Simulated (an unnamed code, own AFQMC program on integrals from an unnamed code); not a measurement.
# Si2 (singlet): quantum Monte Carlo beside coupled cluster at distance Si1–Si2 = 3.660 Å, 6-31G

Aim: compute Si2 (singlet) with auxiliary-field quantum Monte Carlo on the same integrals as coupled cluster, and set the energies side by side.

The runs use the unnamed code, Gaussian basis, and an in-house AFQMC program on its integrals; all values are calculated; 6-31G, frozen cores.

The runs, in order: Full CI; CCSD(T) on RHF; PBE (unrestricted); Full CI; CCSDT(Q) on RHF; CCSDTQ on RHF; r2SCAN (unrestricted); PBE0 (unrestricted); B3LYP (unrestricted); wB97M-V (unrestricted); B2PLYP (unrestricted); Phaseless AFQMC, CISD trial on RHF; Phaseless AFQMC, single-determinant trial on RHF; UHF; CCSD(T) on UHF; Full CI; Full CI (triplet); CCSDT(Q) on UHF; Phaseless AFQMC, CISD trial on UHF.

13 further runs of the same task are left out: 3 for a known fault of the program, 10 that didn't finish.

### Step 1. The geometry

The geometry derives from a PBE0/def2-TZVP stationary point (not a proven minimum). One bond is set to the value named and the two fragments are kept rigid.

2 atoms, charge 0, spin multiplicity 1.

Atoms are counted from 1 here; the program's logs count them from 0.

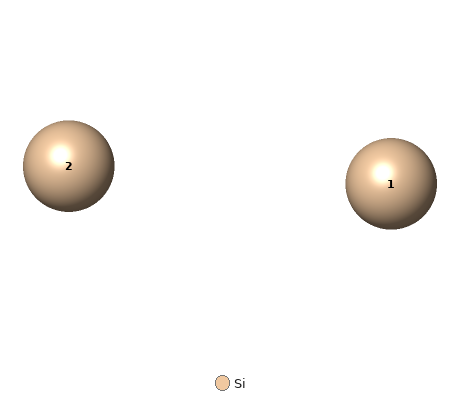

The geometry (silicon light orange); atoms are numbered from 1 in the order of the file.

### Step 2. Full CI

in.yaml

```yaml
crystal:
  periodic: [false, false, false]
  atoms:
    - {symbol: Si, position_ang: [0.000000, 0.000000, 0.000000]}
    - {symbol: Si, position_ang: [0.000000, 0.000000, 3.660000]}
basis:
  gaussian: {orbitals: 6-31G}
correlation: {method: fci, electrons: outside_noble_gas}
```

On the command line:

```sh
$ dft run in.yaml --threads 1 --pin off --events-out ev --progress --plain --max-ram 24576MiB --backend cuda --devices 0, --max-vram 18GiB
```

The program printed (excerpt; [...] marks lines left out):

```text
Functional definition: HF
  name "HF"
  cite "Fock, Z. Phys. 61, 126 (1930) doi:10.1007/BF01340294"
  parent pbe
[...]
485 factors; integrals over basis functions are off by at most 7.2e-8 eV
[...]
mean field -15716.09508393 eV, -577.5558415824 hartree, gradient 7.0e-7 eV, S^2 0.000000; 21 other end points of the search recorded, 0 dependent functions left out; unrestricted orbitals would lower it
determinant -15715.37749229 eV, -577.5294705762 hartree, with singles and doubles -15717.57405303 eV, -577.6101926945 hartree
determinant -15715.33933861 eV, -577.5280684542 hartree, with singles and doubles -15720.05606924 eV, -577.7014051077 hartree
determinant -15714.66133109 eV, -577.5031521376 hartree, with singles and doubles -15716.70704549 eV, -577.5783307552 hartree
[...]
unrestricted determinant -15717.94234986 eV, -577.6237273534 hartree, S^2 1.8878
10 core orbitals not correlated: weight in the atoms' cores, before any rotation towards them, 1.000 or more for the frozen orbitals, at most 0.000 for the correlated occupied ones
reference -15715.37749229 eV, -577.5294705762 hartree; 4, 4 occupied and 12, 12 virtual orbitals, 485 factors
state -15720.49647136 eV, -577.7175895874 hartree
10 core orbitals not correlated: weight in the atoms' cores, before any rotation towards them, 1.000 or more for the frozen orbitals, at most 0.000 for the correlated occupied ones
state -15720.50069636 eV, -577.7177448530 hartree
Total energy: -15720.50069636 eV, -577.7177448530 hartree
```

It took 11 s on 1 × NVIDIA H100 80GB HBM3 with 1 thread of AMD EPYC 7R13 (Zen 3), shared host; peak host memory 1.5 GiB.

From the report: 414,864 determinants, symmetry Ag.

### Step 3. CCSD(T) on RHF

in.yaml: that of step 2 with these lines changed.

```diff
@@ -7,2 +7,3 @@
   gaussian: {orbitals: 6-31G}
-correlation: {method: fci, electrons: outside_noble_gas}
+magnetization: {spin_polarized: false}
+correlation: {method: ccsd_t, electrons: outside_noble_gas, hamiltonian_folder: ham}
```

The command is unchanged.

The program printed (excerpt; [...] marks lines left out):

```text
Functional definition: HF
  name "HF"
  cite "Fock, Z. Phys. 61, 126 (1930) doi:10.1007/BF01340294"
  parent pbe
[...]
280 factors; integrals over basis functions are off by at most 1.7e-4 eV
[...]
mean field -15716.09501541 eV, -577.5558390644 hartree, gradient 1.6e-6 eV, S^2 0.000000; 23 other end points of the search recorded, 0 dependent functions left out; unrestricted orbitals would lower it
[...]
reference -15715.33930149 eV, -577.5280670902 hartree; 4, 4 occupied and 12, 12 virtual orbitals, 280 factors
second order -4.32002709 eV of doubles, -0.00000000 eV of singles
cycle   1  -3.61580050 eV  change   -7.6e-1 eV  update   1.2e-1
[...]
cycle  22  -4.93234201 eV  change    3.2e-6 eV  update   1.0e-6
perturbative correction -0.34463573 eV, -0.0126651295 hartree
WARN: these amplitudes may be one of several solutions (largest doubles amplitude 0.65, level shift 3.83 eV)
Total energy: -15720.61627923 eV, -577.7219924454 hartree
```

It took 7.5 s on 1 × NVIDIA H100 80GB HBM3 with 1 thread of AMD EPYC 7R13 (Zen 3), shared host; peak host memory 1.5 GiB.

From the report: correlation -5.2770 eV; T1 0.035; largest double amplitude 0.65. The report flags that the cluster equations may have other roots.

This run also writes the integrals to the folder ham.

### Step 4. PBE (unrestricted)

in.yaml

```yaml
crystal:
  periodic: [false, false, false]
  atoms:
    - {symbol: Si, position_ang: [0.000000, 0.000000, 0.000000]}
    - {symbol: Si, position_ang: [0.000000, 0.000000, 3.660000]}
basis:
  gaussian: {orbitals: 6-31G}
magnetization: {spin_polarized: true, initial_magnetization: 0}
hamiltonian: {xc: {name: PBE}}
output: {orbitals: {seedname: orbitals}}
```

On the command line:

```sh
$ dft run in.yaml --threads 1 --pin off --events-out ev --progress --plain --max-ram 8192MiB --backend cpu
```

The program printed (excerpt; [...] marks lines left out):

```text
Functional definition: PBE
  name "PBE"
  cite "Perdew, Burke & Ernzerhof, Phys. Rev. Lett. 77, 3865 (1996) doi:10.1103/PhysRevLett.77.3865"
  parent pbe
[...]
280 factors; integrals over basis functions are off by at most 1.7e-4 eV
[...]
mean field -15739.66784713 eV, -578.4221246518 hartree, gradient 4.8e-6 eV, S^2 1.454464; 29 other end points of the search recorded, 0 dependent functions left out
reference -15739.66787801 eV, -578.4221257867 hartree; 14, 14 occupied and 12, 12 virtual orbitals, 280 factors
Total energy: -15739.66787801 eV, -578.4221257867 hartree
```

It took 8.5 s on 1 thread of AMD EPYC 7R13 (Zen 3), shared host; peak memory 1.5 GiB.

From the report: ⟨S²⟩ of the determinant 1.454 (pure singlet: 0.00). The determinant is far from a pure spin state, so its energy mixes those of several spin states (harmless only where they are near-degenerate, as at dissociation).

### Step 5. Full CI

in.yaml

```yaml
hamiltonian:
  integrals:
    folder: ../ham
correlation: {method: fci}
```

On the command line:

```sh
$ dft run in.yaml --threads 1 --pin off --events-out ev --progress --plain --max-ram 24576MiB --backend cuda --devices 0, --max-vram 18GiB
```

The program printed:

```text
Functional definition: HF
  name "HF"
  cite "Fock, Z. Phys. 61, 126 (1930) doi:10.1007/BF01340294"
  parent pbe
  exchange = exact_x
  correlation = 0
reference -15715.33930149 eV, -577.5280670902 hartree; 4, 4 occupied and 12, 12 virtual orbitals, 280 factors
state -15720.50071256 eV, -577.7177454484 hartree
Total energy: -15720.50071256 eV, -577.7177454484 hartree
```

Wall time 4.5 s (1 × NVIDIA H100 80GB HBM3 with 1 thread of AMD EPYC 7R13 (Zen 3), shared host); peak host memory 1.5 GiB.

From the report: 414,864 determinants.

### Step 6. CCSDT(Q) on RHF

in.yaml

```yaml
crystal:
  periodic: [false, false, false]
  atoms:
    - {symbol: Si, position_ang: [0.000000, 0.000000, 0.000000]}
    - {symbol: Si, position_ang: [0.000000, 0.000000, 3.660000]}
basis:
  gaussian: {orbitals: 6-31G}
magnetization: {spin_polarized: false}
correlation: {method: ccsdt_q, electrons: outside_noble_gas}
```

The command is unchanged.

The program printed:

```text
Functional definition: HF
  name "HF"
  cite "Fock, Z. Phys. 61, 126 (1930) doi:10.1007/BF01340294"
  parent pbe
  exchange = exact_x
  correlation = 0
485 factors; integrals over basis functions are off by at most 7.2e-8 eV
mean field evaluation 1: about -15715.2521 eV, gradient 3.0e0 eV
mean field evaluation 2: about -15715.2526 eV, gradient 3.0e0 eV
mean field evaluation 4: about -15715.3391 eV, gradient 1.7e-1 eV
mean field evaluation 8: about -15715.3395 eV, gradient 5.1e-3 eV
mean field evaluation 16: about -15715.3393 eV, gradient 6.1e-6 eV
mean field evaluation 32: about -15716.0951 eV, gradient 6.5e-3 eV
mean field evaluation 64: about -15715.3808 eV, gradient 1.8e-3 eV
mean field evaluation 96: about -15715.3775 eV, gradient 5.6e-4 eV
mean field evaluation 128: about -15716.0742 eV, gradient 3.5e-2 eV
mean field evaluation 160: about -15714.8347 eV, gradient 1.1e0 eV
mean field evaluation 192: about -15716.0777 eV, gradient 7.0e-2 eV
mean field evaluation 224: about -15716.0779 eV, gradient 4.1e-2 eV
mean field evaluation 256: about -15716.0963 eV, gradient 8.4e-2 eV
mean field evaluation 288: about -15716.0486 eV, gradient 1.1e0 eV
mean field evaluation 320: about -15714.6661 eV, gradient 7.6e-2 eV
mean field evaluation 352: about -15714.6613 eV, gradient 5.7e-4 eV
mean field evaluation 384: about -15712.3274 eV, gradient 2.0e-3 eV
mean field evaluation 416: about -15714.6613 eV, gradient 9.1e-4 eV
mean field evaluation 448: about -15712.3274 eV, gradient 2.0e-2 eV
mean field evaluation 480: about -15715.3393 eV, gradient 3.4e-3 eV
mean field evaluation 512: about -15712.3106 eV, gradient 1.3e0 eV
mean field evaluation 544: about -15713.9304 eV, gradient 4.7e-2 eV
mean field evaluation 576: about -15702.8986 eV, gradient 1.5e1 eV
mean field evaluation 608: about -15716.0951 eV, gradient 7.6e-4 eV
mean field evaluation 640: about -15715.3791 eV, gradient 4.3e-1 eV
mean field evaluation 672: about -15713.9193 eV, gradient 4.0e-4 eV
mean field -15716.09508393 eV, -577.5558415824 hartree, gradient 7.0e-7 eV, S^2 0.000000; 23 other end points of the search recorded, 0 dependent functions left out; unrestricted orbitals would lower it
mean field evaluation 704: about -15714.7441 eV, gradient 5.0e0 eV
mean field evaluation 736: about -15715.6308 eV, gradient 1.9e0 eV
mean field evaluation 768: about -15718.9065 eV, gradient 5.9e-3 eV
mean field evaluation 800: about -15718.5210 eV, gradient 3.5e0 eV
mean field evaluation 832: about -15716.0650 eV, gradient 1.4e0 eV
mean field evaluation 864: about -15718.9065 eV, gradient 4.3e-3 eV
mean field evaluation 896: about -15717.0539 eV, gradient 3.9e0 eV
mean field evaluation 928: about -15718.7709 eV, gradient 1.5e-2 eV
mean field evaluation 960: about -15715.2623 eV, gradient 1.8e-1 eV
mean field evaluation 992: about -15717.8973 eV, gradient 2.8e-4 eV
mean field evaluation 1024: about -15717.9069 eV, gradient 2.6e-1 eV
mean field evaluation 1056: about -15715.3393 eV, gradient 9.3e-3 eV
mean field evaluation 1088: about -15715.2359 eV, gradient 1.9e0 eV
determinant -15716.09508393 eV, -577.5558415824 hartree, with singles and doubles -15718.06882959 eV, -577.6283753976 hartree
determinant -15716.07174246 eV, -577.5549837992 hartree, with singles and doubles -15718.03176287 eV, -577.6270132211 hartree
determinant -15715.64330243 eV, -577.5392389186 hartree, with singles and doubles -15717.75211545 eV, -577.6167363676 hartree
determinant -15715.37749229 eV, -577.5294705762 hartree, with singles and doubles -15717.57405238 eV, -577.6101926707 hartree
determinant -15715.33933861 eV, -577.5280684542 hartree, with singles and doubles -15720.05606923 eV, -577.7014051077 hartree
determinant -15714.66133109 eV, -577.5031521376 hartree, with singles and doubles -15716.70704536 eV, -577.5783307504 hartree
determinant -15713.91931522 eV, -577.4758835571 hartree, with singles and doubles -15718.69235859 eV, -577.6512896657 hartree
determinant -15713.73341035 eV, -577.4690516792 hartree, with singles and doubles -15718.64441505 eV, -577.6495277733 hartree
unrestricted determinant -15718.90646296 eV, -577.6591578563 hartree, S^2 1.9940
10 core orbitals not correlated: weight in the atoms' cores, before any rotation towards them, 1.000 or more for the frozen orbitals, at most 0.000 for the correlated occupied ones
reference -15715.33933861 eV, -577.5280684542 hartree; 4, 4 occupied and 12, 12 virtual orbitals, 485 factors
second order -4.32010265 eV of doubles, -0.00000000 eV of singles
cycle   1  -3.61581046 eV  change   -7.6e-1 eV  update   1.3e-1
cycle   2  -4.02921750 eV  change   -4.1e-1 eV  update   7.9e-2
cycle   3  -4.23702401 eV  change   -2.1e-1 eV  update   5.8e-2
cycle   4  -4.69794662 eV  change   -4.6e-1 eV  update   4.9e-2
cycle   5  -4.93329715 eV  change   -2.4e-1 eV  update   3.4e-2
cycle   6  -5.19860664 eV  change   -2.7e-1 eV  update   2.1e-2
cycle   7  -5.15978238 eV  change    3.9e-2 eV  update   1.3e-2
cycle   8  -5.11897041 eV  change    4.1e-2 eV  update   1.2e-2
cycle   9  -5.15884411 eV  change   -4.0e-2 eV  update   6.5e-3
cycle  10  -5.16681271 eV  change   -8.0e-3 eV  update   5.5e-3
cycle  11  -5.17991332 eV  change   -1.3e-2 eV  update   1.5e-3
cycle  12  -5.17892461 eV  change    9.9e-4 eV  update   1.0e-3
cycle  13  -5.17843876 eV  change    4.9e-4 eV  update   8.0e-4
cycle  14  -5.17878353 eV  change   -3.4e-4 eV  update   7.0e-4
cycle  15  -5.17894178 eV  change   -1.6e-4 eV  update   5.2e-4
cycle  16  -5.17871692 eV  change    2.2e-4 eV  update   4.2e-4
cycle  17  -5.17926482 eV  change   -5.5e-4 eV  update   3.2e-4
cycle  18  -5.17913528 eV  change    1.3e-4 eV  update   2.0e-4
cycle  19  -5.17881211 eV  change    3.2e-4 eV  update   1.3e-4
cycle  20  -5.17862811 eV  change    1.8e-4 eV  update   8.6e-5
cycle  21  -5.17859146 eV  change    3.7e-5 eV  update   6.4e-5
cycle  22  -5.17862179 eV  change   -3.0e-5 eV  update   4.3e-5
cycle  23  -5.17862197 eV  change   -1.8e-7 eV  update   3.2e-5
cycle  24  -5.17860938 eV  change    1.3e-5 eV  update   2.6e-5
cycle  25  -5.17859938 eV  change    1.0e-5 eV  update   2.5e-5
cycle  26  -5.17855054 eV  change    4.9e-5 eV  update   3.2e-5
cycle  27  -5.17853818 eV  change    1.2e-5 eV  update   3.7e-5
cycle  28  -5.17854118 eV  change   -3.0e-6 eV  update   3.4e-5
cycle  29  -5.17854595 eV  change   -4.8e-6 eV  update   3.1e-5
cycle  30  -5.17853435 eV  change    1.2e-5 eV  update   2.6e-5
cycle  31  -5.17852789 eV  change    6.5e-6 eV  update   2.4e-5
cycle  32  -5.17852504 eV  change    2.8e-6 eV  update   2.0e-5
cycle  33  -5.17854998 eV  change   -2.5e-5 eV  update   1.2e-5
cycle  34  -5.17857416 eV  change   -2.4e-5 eV  update   4.7e-6
cycle  35  -5.17858226 eV  change   -8.1e-6 eV  update   6.6e-6
cycle  36  -5.17858157 eV  change    6.9e-7 eV  update   5.1e-6
cycle  37  -5.17857882 eV  change    2.8e-6 eV  update   3.9e-6
cycle  38  -5.17857565 eV  change    3.2e-6 eV  update   2.3e-6
cycle  39  -5.17857569 eV  change   -4.3e-8 eV  update   1.2e-6
cycle  40  -5.17857553 eV  change    1.7e-7 eV  update   8.8e-7
cycle  41  -5.17857561 eV  change   -8.0e-8 eV  update   4.2e-7
perturbative correction 0.01874505 eV, 0.0006888679 hartree
WARN: these amplitudes may be one of several solutions (largest doubles amplitude 0.69, level shift 3.83 eV)
Total energy: -15720.49916917 eV, -577.7176887298 hartree
```

Wall time 4.9 s (1 × NVIDIA H100 80GB HBM3 with 1 thread of AMD EPYC 7R13 (Zen 3), shared host); peak host memory 1.5 GiB.

From the report: correlation -5.1598 eV; T1 0.033; largest double amplitude 0.69. The report flags that the cluster equations may have other roots.

### Step 7. CCSDTQ on RHF

in.yaml: that of step 6 with these lines changed.

```diff
@@ -8,2 +8,2 @@
 magnetization: {spin_polarized: false}
-correlation: {method: ccsdt_q, electrons: outside_noble_gas}
+correlation: {method: ccsdtq, electrons: outside_noble_gas}
```

The command is unchanged.

The program printed (excerpt; [...] marks lines left out):

```text
Functional definition: HF
  name "HF"
  cite "Fock, Z. Phys. 61, 126 (1930) doi:10.1007/BF01340294"
  parent pbe
[...]
485 factors; integrals over basis functions are off by at most 7.2e-8 eV
[...]
mean field -15716.09508393 eV, -577.5558415824 hartree, gradient 7.0e-7 eV, S^2 0.000000; 23 other end points of the search recorded, 0 dependent functions left out; unrestricted orbitals would lower it
[...]
reference -15715.33933861 eV, -577.5280684542 hartree; 4, 4 occupied and 12, 12 virtual orbitals, 485 factors
second order -4.32010265 eV of doubles, -0.00000000 eV of singles
cycle   1  -3.61580957 eV  change   -7.6e-1 eV  update   1.3e-1
[...]
cycle  62  -5.15586816 eV  change   -1.9e-7 eV  update   3.1e-7
WARN: these amplitudes may be one of several solutions (largest doubles amplitude 0.68, level shift 3.83 eV)
Total energy: -15720.49520677 eV, -577.7175431144 hartree
```

Wall time 9 s (1 × NVIDIA H100 80GB HBM3 with 1 thread of AMD EPYC 7R13 (Zen 3), shared host); peak host memory 1.5 GiB.

From the report: correlation -5.1559 eV; T1 0.032; largest double amplitude 0.68. The report flags that the cluster equations may have other roots.

### Step 8. r2SCAN (unrestricted)

in.yaml: that of step 7 with these lines changed.

```diff
@@ -7,3 +7,3 @@
   gaussian: {orbitals: 6-31G}
-magnetization: {spin_polarized: false}
-correlation: {method: ccsdtq, electrons: outside_noble_gas}
+magnetization: {spin_polarized: true, initial_magnetization: 0}
+hamiltonian: {xc: {name: r2SCAN}}
```

On the command line:

```sh
$ dft run in.yaml --threads 1 --pin off --events-out ev --progress --plain --max-ram 8192MiB --backend cpu
```

The program printed (excerpt; [...] marks lines left out):

```text
Functional definition: r2SCAN
  name "r2SCAN"
  cite "Furness, Kaplan, Ning, Perdew & Sun, J. Phys. Chem. Lett. 11, 8208 (2020) doi:10.1021/acs.jpclett.0c02405"
  cite "Furness, Kaplan, Ning, Perdew & Sun, J. Phys. Chem. Lett. 11, 9248 (2020) doi:10.1021/acs.jpclett.0c03077"
  parent r2scan
[...]
280 factors; integrals over basis functions are off by at most 1.7e-4 eV
[...]
mean field -15746.01246977 eV, -578.6552852335 hartree, gradient 7.6e-6 eV, S^2 1.788517; 20 other end points of the search recorded, 0 dependent functions left out
reference -15746.01248109 eV, -578.6552856494 hartree; 14, 14 occupied and 12, 12 virtual orbitals, 280 factors
Total energy: -15746.01248109 eV, -578.6552856494 hartree
```

It took 21 s on 1 thread of AMD EPYC 7R13 (Zen 3), shared host; peak memory 1.5 GiB.

From the report: ⟨S²⟩ of the determinant 1.789 (pure singlet: 0.00). The determinant is far from a pure spin state, so its energy mixes those of several spin states (harmless only where they are near-degenerate, as at dissociation).

### Step 9. PBE0 (unrestricted)

in.yaml: that of step 8 with these lines changed.

```diff
@@ -8,2 +8,3 @@
 magnetization: {spin_polarized: true, initial_magnetization: 0}
-hamiltonian: {xc: {name: r2SCAN}}
+hamiltonian: {xc: {name: PBE0}}
+output: {orbitals: {seedname: orbitals}}
```

Launched as before.

The program printed (excerpt; [...] marks lines left out):

```text
Functional definition: PBE0
  name "PBE0"
  cite "Adamo & Barone, J. Chem. Phys. 110, 6158 (1999) doi:10.1063/1.478522"
  cite "Perdew, Burke & Ernzerhof, Phys. Rev. Lett. 77, 3865 (1996) doi:10.1103/PhysRevLett.77.3865"
  parent pbe
[...]
280 factors; integrals over basis functions are off by at most 1.7e-4 eV
[...]
mean field -15740.97179426 eV, -578.4700438253 hartree, gradient 1.0e-6 eV, S^2 1.540046; 21 other end points of the search recorded, 0 dependent functions left out
reference -15740.97181893 eV, -578.4700447319 hartree; 14, 14 occupied and 12, 12 virtual orbitals, 280 factors
Total energy: -15740.97181893 eV, -578.4700447319 hartree
```

Run time: 6.5 s. Hardware: 1 thread of AMD EPYC 7R13 (Zen 3), shared host; peak memory 1.5 GiB.

From the report: ⟨S²⟩ of the determinant 1.540 (pure singlet: 0.00). The determinant is far from a pure spin state, so its energy mixes those of several spin states (harmless only where they are near-degenerate, as at dissociation).

### Step 10. B3LYP (unrestricted)

in.yaml: that of step 9 with these lines changed.

```diff
@@ -8,3 +8,2 @@
 magnetization: {spin_polarized: true, initial_magnetization: 0}
-hamiltonian: {xc: {name: PBE0}}
-output: {orbitals: {seedname: orbitals}}
+hamiltonian: {xc: {name: B3LYP}}
```

Launched as before.

The program printed (excerpt; [...] marks lines left out):

```text
Functional definition: B3LYP
  name "B3LYP"
  cite "Stephens, Devlin, Chabalowski & Frisch, J. Phys. Chem. 98, 11623 (1994) doi:10.1021/j100096a001"
  cite "Becke, Phys. Rev. A 38, 3098 (1988) doi:10.1103/PhysRevA.38.3098"
  cite "Lee, Yang & Parr, Phys. Rev. B 37, 785 (1988) doi:10.1103/PhysRevB.37.785"
  cite "Vosko, Wilk & Nusair, Can. J. Phys. 58, 1200 (1980) doi:10.1139/p80-159"
[...]
280 factors; integrals over basis functions are off by at most 1.7e-4 eV
[...]
mean field -15748.73120128 eV, -578.7551967736 hartree, gradient 8.1e-7 eV, S^2 1.419792; 27 other end points of the search recorded, 0 dependent functions left out
reference -15748.73140485 eV, -578.7552042547 hartree; 14, 14 occupied and 12, 12 virtual orbitals, 280 factors
Total energy: -15748.73140485 eV, -578.7552042547 hartree
```

Run time: 9.5 s. Hardware: 1 thread of AMD EPYC 7R13 (Zen 3), shared host; peak memory 1.5 GiB.

From the report: ⟨S²⟩ of the determinant 1.420 (pure singlet: 0.00). The determinant is far from a pure spin state, so its energy mixes those of several spin states (harmless only where they are near-degenerate, as at dissociation).

### Step 11. wB97M-V (unrestricted)

in.yaml: that of step 10 with these lines changed.

```diff
@@ -8,2 +8,3 @@
 magnetization: {spin_polarized: true, initial_magnetization: 0}
-hamiltonian: {xc: {name: B3LYP}}
+hamiltonian: {xc: {name: wB97M-V}}
+output: {orbitals: {seedname: orbitals}}
```

Launched as before.

The program printed (excerpt; [...] marks lines left out):

```text
Functional definition: wB97M-V
  name "wB97M-V"
  cite "Mardirossian & Head-Gordon, J. Chem. Phys. 144, 214110 (2016) doi:10.1063/1.4952647"
  cite "Becke, J. Chem. Phys. 107, 8554 (1997) doi:10.1063/1.475007"
  cite "Vydrov & Van Voorhis, J. Chem. Phys. 133, 244103 (2010) doi:10.1063/1.3521275"
  # Of w^i u^j: cxij and so on, Table III.
[...]
  gx(w, u) = 1 - cx + cx01*u + cx10*w
[...]
280 factors; integrals over basis functions are off by at most 1.7e-4 eV
128 factors; integrals over basis functions are off by at most 2.8e-6 eV
[...]
mean field -15746.60555483 eV, -578.6770807075 hartree, gradient 2.9e-6 eV, S^2 1.625327; 11 other end points of the search recorded, 0 dependent functions left out
reference -15746.60558671 eV, -578.6770818789 hartree; 14, 14 occupied and 12, 12 virtual orbitals, 280 factors
Total energy: -15746.60558671 eV, -578.6770818789 hartree
```

It took 13 s on 1 thread of AMD EPYC 7R13 (Zen 3), shared host; peak memory 1.5 GiB.

From the report: ⟨S²⟩ of the determinant 1.625 (pure singlet: 0.00). The determinant is far from a pure spin state, so its energy mixes those of several spin states (harmless only where they are near-degenerate, as at dissociation).

(Part 1 of 2 ends here.)
